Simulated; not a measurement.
# Band-structure calculation, with input and output: PI₂

- system: PI₂ (P-1, 6 atoms in the cell)
- method: DFT, LDA, plane waves, PAW, no spin polarisation

The structure derives from a Materials Project entry. The geometry comes from this level: r2scan-rvv10. Figures and captions count atoms from 1; the log counts them from 0 in places.

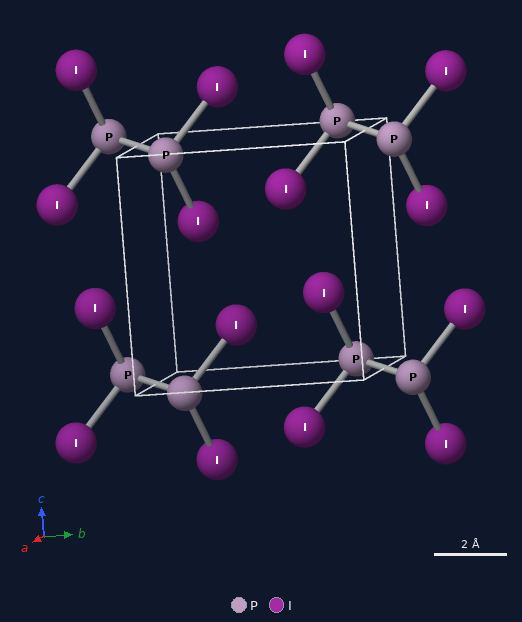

*The structure as given in the input (ball-and-stick view of the cell of the calculation, seen slightly off an axis). An atom can appear more than once, as a periodic image.*

Summary:

| quantity | value |
| --- | --- |
| outcome | converged |
| space group (tolerance 0.01 Å) | P-1 (2) |
| electrons treated | 78 |
| free energy | −30875.3813 eV |
| Fermi energy | 4.674 eV |
| gap on the k-point mesh | 1.48 eV |
| pressure | −1.38 GPa |
| largest force (length of the vector) | 0.093 eV/Å |
| hardware | 4 threads of AMD EPYC (Zen 5), 32 GiB of memory available, shared host |
| wall time | 2.9 s (CPU time 11 s) |
| peak memory | 0.79 GiB |

Spin-orbit coupling is left out, which matters for I.

The input:
```yaml
crystal:
  lattice:
    - [4.4540905318, -0.0477910571, 0.019324612]
    - [1.0727642986, 6.9808365461, 0.0122493571]
    - [1.9930191555, 0.8786020205, 7.0402416098]
  atoms:
    - { symbol: P, position: [0.6047746681, 0.1407253219, 0.9623771628] }
    - { symbol: P, position: [0.3952253319, 0.8592746781, 0.0376228372] }
    - { symbol: I, position: [0.4387165235, 0.2277868883, 0.6613679282] }
    - { symbol: I, position: [0.5612834765, 0.7722131117, 0.3386320718] }
    - { symbol: I, position: [0.180995044, 0.3083890134, 0.1953130524] }
    - { symbol: I, position: [0.819004956, 0.6916109866, 0.8046869476] }
kpoints:
  mp_grid: { grid: [6, 4, 4] }
  band_path:
    path:
      - [0.0, 0.0, 0.0]
      - [0.0, 0.0, -0.5]
      - [0.0, -0.5, 0.0]
      - [-0.5, 0.0, 0.0]
      - [-0.5, -0.5, -0.5]
      - [-0.5, -0.5, 0.0]
      - [-0.5, 0.0, -0.5]
      - [0.0, -0.5, -0.5]
      - [0.447917, -0.401042, 0.427083]
      - [0.1875, -0.328125, 0.036458]
    npoints: 1
hamiltonian:
  xc: lda
scf:
  occupations: { method: fixed }
  n_extra_bands: 5
output:
  forces: true
  stress: true
  eigenvalues: true
```

Command:
```bash
dft run input.yaml --threads 4 --pin off --max-ram 5529MiB --backend cpu --events-out ev --progress --plain --runs-dir out
```

Output:
```
scf.n_extra_bands = 5 over 39 filled bands (N_el = 78.0): the run solves 44 bands
Engine: dft, x86_64-unknown-linux-gnu
Pseudopotentials: kind: paw
Pseudopotential: P, paw, valence charge 5, recommended cutoff 420 eV (normal), P.paw
Pseudopotential: I, paw, valence charge 17, recommended cutoff 420 eV (normal), I.paw
Functional definition: SPW92
  exchange = slater_x
  correlation = pw_c
Crystal: 6 atoms, lattice volume = 218.965 Å³
Basis set: ecut = 420 eV, 4289 PW (Γ)
Bands: 44, of which v1, the nominal top of the filled ones, is band 39 counted from 1 (38 counted from 0)
Symmetry: 2 space group operations
Space group: P-1 (ITA 2), of the structure as read, at distance tolerance 6.0e-5 Å
k-points: 52 of 96
Non-local potential: P, projectors of the file, l = 0: 2, l = 1: 2, l = 2: 2
Non-local potential: I, projectors of the file, l = 0: 2, l = 1: 2, l = 2: 2, l = 3: 2
PAW form: soft (Blöchl's): semilocal exchange-correlation on the pseudo side does not see the compensation charge
PAW frozen core: P, regenerated for the run's functional, and the local potential with it (the file was generated under x = pbe(κ = 0.804, μ = 0.2195149727645171), c = pbe(β = 0.06672455060314922))
PAW frozen core: I, regenerated for the run's functional, and the local potential with it (the file was generated under x = pbe(κ = 0.804, μ = 0.2195149727645171), c = pbe(β = 0.06672455060314922))
PAW one-centre angular grid: P, 110 points (default); XC on 64 Gauss nodes
PAW one-centre angular grid: I, 590 points (default); XC on 64 Gauss nodes
Initial density: superposition of atomic densities (neutral atoms: chi_scale 0, normalization atom), corrected by the library's trained network
Initial wavefunctions: pseudopotential atomic-orbital guess
Functional: x = slater, c = lda
SCF iter   1: F=—  HF=-30875.388194 eV  |F-HF|=—  |Δ(HF+E_count)|=         —  Δρ=4.24e-3  dr2=3.07e-2  ethr=1.77e-3  ⟨swp⟩=6.0  Hψ=8817  notcnv=0  defer=147
preconditioner: auto → Resta (q_TF=auto, 2.297 Å⁻¹)  ε∞=4.9  [insulator: Δε(μ)=1.481 eV  Ē_g=7.878 eV  n_scr=46 (ndim 8)  ℏωp=15.5 eV  f_vac=0.055  ε∞_Penn≈4.9]
SCF iter   2: F=—  HF=-30875.381555 eV  |F-HF|=—  |Δ(HF+E_count)|=   6.64e-3  Δρ=2.29e-3  dr2=5.51e-3  ethr=3.93e-5  ⟨swp⟩=3.2  Hψ=4082  notcnv=0  defer=156
SCF iter   3: F=—  HF=-30875.381258 eV  |F-HF|=—  |Δ(HF+E_count)|=   2.97e-4  Δρ=5.65e-4  dr2=9.27e-4  ethr=7.06e-6  ⟨swp⟩=2.8  Hψ=4218  notcnv=0  defer=156
SCF iter   4: F=—  HF=-30875.381214 eV  |F-HF|=—  |Δ(HF+E_count)|=   4.42e-5  Δρ=1.33e-4  dr2=6.54e-5  ethr=1.19e-6  ⟨swp⟩=2.0  Hψ=2832  notcnv=0  defer=156
SCF iter   5: F=—  HF=-30875.381271 eV  |F-HF|=—  |Δ(HF+E_count)|=   5.73e-5  Δρ=3.39e-5  dr2=3.59e-6  ethr=8.38e-8  ⟨swp⟩=2.0  Hψ=2984  notcnv=0  defer=150
SCF iter   6: F=—  HF=-30875.381272 eV  |F-HF|=—  |Δ(HF+E_count)|=   1.03e-6  Δρ=9.68e-6  dr2=3.21e-7  ethr=4.60e-9  ⟨swp⟩=2.1  Hψ=3406  notcnv=0  defer=151
SCF iter   7: F=-30875.381272 eV  HF=-30875.381272 eV  |F-HF|=1.68e-9  |Δ(HF+E_count)|=   1.03e-7  Δρ=2.76e-6  dr2=2.44e-8  ethr=1.28e-10  ⟨swp⟩=14.4  Hψ=12349  notcnv=0
SCF 1 converged in 7 iterations: F = -30875.381272 eV  dr2 = 2.44e-8
  greatest PAW one-centre occupation: 1.000 electrons in one spin orbital (limit 2), on the I atom at site 3 (counted from 0), in its partial waves of l = 2
NSCF: frozen V_eff on 10 k-points
SCF converged after 7 iterations
Free energy (F): -30875.381272 eV
Harris-Foulkes:  -30875.381272 eV  (|F-HF|=1.68e-9)
Internal energy: -30875.381272 eV  (E = F + TS)
E sigma→0 (E₀):  -30875.381272 eV
Fermi energy:    4.674397 eV
--- Per-component energies (eV) ---
  E_band       = -1622.502739
  E_kinetic    = 894.513874
  E_local      = -8591.095263  (includes V_loc(G=0)·N_el)
  E_nonlocal   = -274.609345
  E_hartree    = 4335.134278
  E_xc         = -627.977724
  E_vxc        = -631.684636  (∫ρ·V_xc dr)
  E_paw        = -19716.656611  (= ΣΔE_a)
  E_vpaw       = -1689.890671  (= ΣTr[D̂ρ^β])
  E_aug_tail   = 0.000243  (compensation charges beyond the density's cutoff)
  E_ewald      = -6898.050288
  E_core_change = 3.359563  (= ΣΔE_core)
  E_smearing   = -0.000000  (= −TS)
  E_closure    = 0.000000  (closes the sum)
  Σ components = -30875.381272   (vs F -30875.381272, Δ=0.00e0)
--- Forces (eV/Å), atoms counted from 1 ---
  atom   1  P      0.03775474    -0.01904658     0.00776864
  atom   2  P     -0.03775474     0.01904658    -0.00776864
  atom   3  I     -0.01704050    -0.02624063     0.07668504
  atom   4  I      0.01704050     0.02624063    -0.07668504
  atom   5  I      0.01793372    -0.07914643    -0.04545265
  atom   6  I     -0.01793372     0.07914643     0.04545265
  max |Σ_I F_I| component: 0.00e0 eV/Å
--- Stress (GPa, compression-positive) ---
       -1.089166       0.160134      -0.111085
        0.160136      -1.397596      -0.011651
       -0.111085      -0.011651      -1.658511
  P = ⅓ Tr σ = -1.3818 GPa (-13.818 kbar)
--- Band table (eV; the first three rows and the last of 52) ---
  k-point 0: bands = ["-40.1257", "-40.1256", "-40.0944", "-40.0944", "-40.0450", "-40.0449", "-40.0388", "-40.0388", "-40.0121", "-40.0119", "-40.0082", "-40.0081", "-39.8172", "-39.8171", "-39.8171", "-39.8169", "-39.7817", "-39.7816", "-39.7816", "-39.7815", "-9.4350", "-8.3127", "-7.7814", "-7.5157", "-5.8939", "-3.4297", "0.0845", "0.1138", "1.2053", "1.3792", "2.0714", "2.5491", "2.9863", "3.1324", "3.5565", "3.6002", "3.7489", "3.8812", "3.9140", "6.4235", "6.6059", "6.9883", "7.6109", "8.0382"]
  k-point 1: bands = ["-40.1257", "-40.1256", "-40.0944", "-40.0944", "-40.0450", "-40.0449", "-40.0388", "-40.0388", "-40.0121", "-40.0119", "-40.0082", "-40.0081", "-39.8172", "-39.8171", "-39.8171", "-39.8169", "-39.7817", "-39.7816", "-39.7816", "-39.7815", "-9.3847", "-8.2650", "-7.9419", "-7.5876", "-5.7424", "-3.3449", "-0.1820", "0.3549", "1.0961", "1.4717", "2.1823", "2.5498", "2.7766", "3.2572", "3.4032", "3.5996", "3.6743", "3.7851", "3.8933", "6.5168", "6.7701", "6.8460", "7.5818", "7.9701"]
  k-point 2: bands = ["-40.1257", "-40.1256", "-40.0944", "-40.0943", "-40.0450", "-40.0449", "-40.0388", "-40.0388", "-40.0121", "-40.0119", "-40.0082", "-40.0081", "-39.8172", "-39.8171", "-39.8171", "-39.8169", "-39.7816", "-39.7816", "-39.7816", "-39.7815", "-9.3264", "-8.2262", "-8.0640", "-7.6828", "-5.6026", "-3.2582", "-0.3485", "0.5545", "1.0422", "1.4919", "2.2219", "2.2380", "3.0404", "3.3103", "3.3393", "3.4500", "3.5144", "3.8080", "3.8963", "6.4244", "6.8232", "7.0198", "7.4479", "7.9376"]
  k-point 51: bands = ["-40.1257", "-40.1256", "-40.0944", "-40.0944", "-40.0449", "-40.0449", "-40.0387", "-40.0387", "-40.0120", "-40.0120", "-40.0081", "-40.0080", "-39.8172", "-39.8172", "-39.8169", "-39.8168", "-39.7817", "-39.7816", "-39.7815", "-39.7814", "-9.1075", "-8.2131", "-7.7996", "-7.5783", "-5.7367", "-3.5538", "-0.3602", "0.3640", "0.6393", "0.8070", "1.4997", "2.0204", "2.2885", "2.6649", "2.8102", "3.4557", "3.5101", "3.8133", "4.6744", "6.1522", "7.1691", "7.2883", "7.5115", "8.3074"]
```

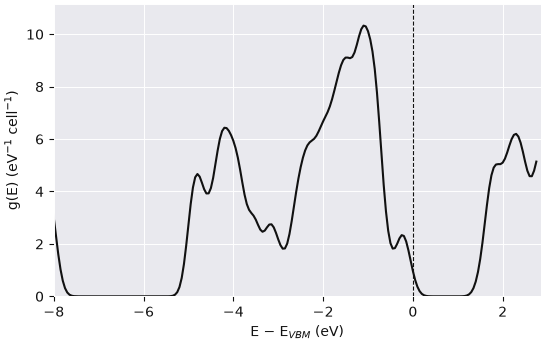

*Density of states (the curve is built from the levels of the k mesh with Gaussians 0.3 eV wide, which also blur the band edges), with energies from the valence-band top.*

There is a gap of 1.48 eV on the k-point mesh. Small ripples come from the finite k-point mesh.

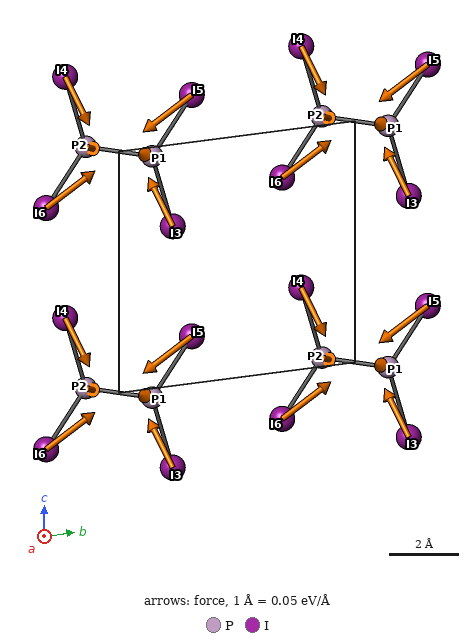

*Forces on the atoms as orange arrows (ball-and-stick view of the cell of the calculation, along the a axis; atoms are numbered from 1 in the order of the input).*

The largest act on I5, I6 (0.09 eV/Å); I3, I4 (0.08 eV/Å); P1, P2 (0.04 eV/Å). The geometry is not a stationary point of this energy.
